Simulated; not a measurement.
## C$_{9}$H: geometry relaxation (part 1 of 5)

The run: geometry relaxation of C$_{9}$H (slab, 10 atoms in the cell). Method and program: DFT PBEsol, scalar-relativistic, plane waves, PAW, spin-polarised.

The structure derives from an entry of the Crystallography Open Database. The input holds or restrains some coordinates. Forces given for the steps count only the free coordinates. It belongs to a series of runs on one base structure; here: CH put at a hollow C-C site.

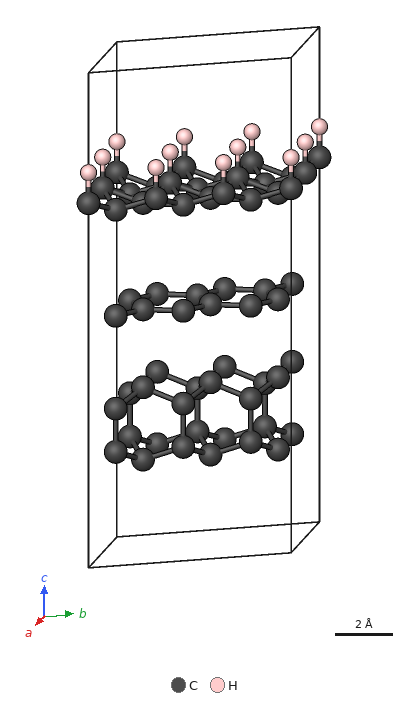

**Figure 1.** The structure as given in the input (ball-and-stick view of the 2 × 3 repeat of the cell, with the vacuum cut short, seen slightly off an axis). An atom can appear more than once, as a periodic image. Near neighbours in the periodic cell (some may lie outside the picture): C has 3 C at 1.44 to 1.53 Å; C has 4 C at 1.53 to 1.56 Å; C has 6 C at 1.44 to 1.52 Å; C has 6 C at 1.52 Å and 1 H at 1.10 Å; H has 1 C at 1.10 Å.

Input file
```yaml
crystal:
  lattice:
    - [2.4988149563, 0.0, 0.0]
    - [-1.2494074781, 2.1640372315, 0.0]
    - [0.0, 0.0, 26.863868273]
  atoms:
    - { symbol: C, position: [0.3333333333, 0.6666666667, 0.316410128] }
    - { symbol: C, position: [0.6666666667, 0.3333333333, 0.3358643168] }
    - { symbol: C, position: [0.6666666667, 0.3333333333, 0.3938531014] }
    - { symbol: C, position: [0.3333333333, 0.6666666667, 0.4133072902] }
    - { symbol: C, position: [0.3333333333, 0.6666666667, 0.5176785581] }
    - { symbol: C, position: [0.6666666667, 0.3333333333, 0.51823972] }
    - { symbol: C, position: [0.6666666667, 0.3333333333, 0.6603524978] }
    - { symbol: C, position: [0.3333333333, 0.6666666667, 0.6603558206] }
    - { symbol: C, position: [0.0, 0.0, 0.6782236867], spin: 1.0 }
    - { symbol: H, position: [0.0, 0.0, 0.7191708797] }
basis:
  ecutwfc: 420
kpoints:
  mp_grid: { grid: [12, 12, 1] }
hamiltonian:
  xc: pbesol
scf:
  occupations: { method: gaussian, width: 0.05 }
output:
  forces: true
  eigenvalues: true
  populations: true
  write_density: true
  write_potential: true
  elf: true
  volumetric_format: npy
magnetization:
  spin_polarized: true
relax:
  adjacent_minimum: "off"
  f_tol: 0.03
  max_steps: 70
  constraints: [{ sites: [0, 1, 2, 3] }]
efield:
  axis: 3
  dipole_correction: true
  ramp_width: 0.04
```

Run as:
```bash
dft run input.yaml --threads 2 --pin off --max-ram 5120MiB --backend cpu --events-out ev --progress --plain --runs-dir out
```

What the program printed
```
Engine: dft, x86_64-unknown-linux-gnu
Pseudopotentials: kind: paw
Pseudopotential: C, paw, valence charge 4, recommended cutoff 420 eV (normal), C.paw
Pseudopotential: H, paw, valence charge 1, recommended cutoff 420 eV (normal), H.paw
Functional definition: PBEsol
  exchange = pbesol_x
  correlation = pbesol_c
Crystal: 10 atoms, lattice volume = 145.267 Å³
Basis set: ecut = 420 eV, 2807 PW (Γ), exchange–correlation on 36×36×360 points (8 copies of the dense FFT grid, shifted against one another)
Bands: 29, of which v1, the nominal top of the filled ones, is band 19 counted from 1 (18 counted from 0)
Symmetry: 6 space group operations
k-points: 19 of 144 (time reversal used)
Non-local potential: C, projectors of the file, l = 0: 2, l = 1: 2, l = 2: 1
Non-local potential: H, projectors of the file, l = 0: 2, l = 1: 1
PAW form: soft (Blöchl's): semilocal exchange-correlation on the pseudo side does not see the compensation charge
PAW frozen core: C, regenerated for the run's functional, and the local potential with it (the file was generated under x = pbe(κ = 0.804, μ = 0.2195149727645171), c = pbe(β = 0.06672455060314922))
PAW one-centre angular grid: C, 110 points (default); XC on 64 Gauss nodes
PAW one-centre angular grid: H, 110 points (default); XC on 64 Gauss nodes
Starting moments: Σ|m| = 1 μB on 1 of 10 sites
Initial wavefunctions: pseudopotential atomic-orbital guess
Functional: x = pbesol(κ = 0.804, μ = 0.12345679012345678), c = pbesol(β = 0.046)
```

Run time: the PBEsol relaxation behind this (10 atoms in its input) took 3 min on 2 threads of Intel Xeon Platinum 8559C (Emerald Rapids), with a peak memory of 0.5 GiB. The host was shared, so the time is rough. The program was a development build.
